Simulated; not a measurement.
# WSi₂: density of states at the surface and inside

A free-standing slab of WSi₂ with (100) faces, 18 atoms in the cell. Computed with PBE (a plane-wave cutoff of 420 eV and 12 × 6 × 1 k-points). Curves are smoothed (Gaussian, σ = 0.15 eV).

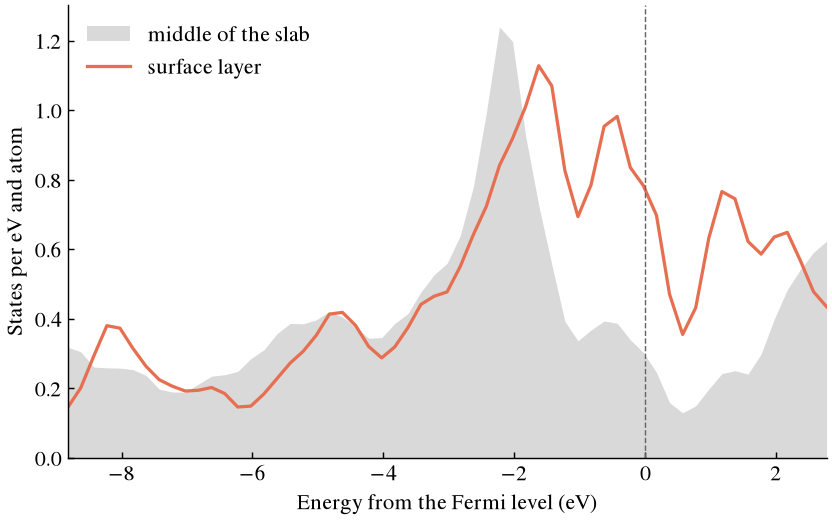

At the Fermi level a surface atom has 0.77 states per eV, an atom in the middle 0.30. Within 1 eV below zero the surface layer's states are a mix of W 5d (55 %) and Si 3p (35 %), those in the middle mainly W 5d (71 %) with Si 3p (23 %).

Spin–orbit coupling is left out; with W it would split and shift some states. So thin a slab has no true bulk in its middle.

Run time: 2 min on 4 threads of Intel Xeon at 2.50GHz (Skylake/Cascade Lake), shared host (SCF, states at listed k-points and DOS, PBE, Si2W, 18 atoms, k-mesh 12×6×1, cutoff 420 eV).
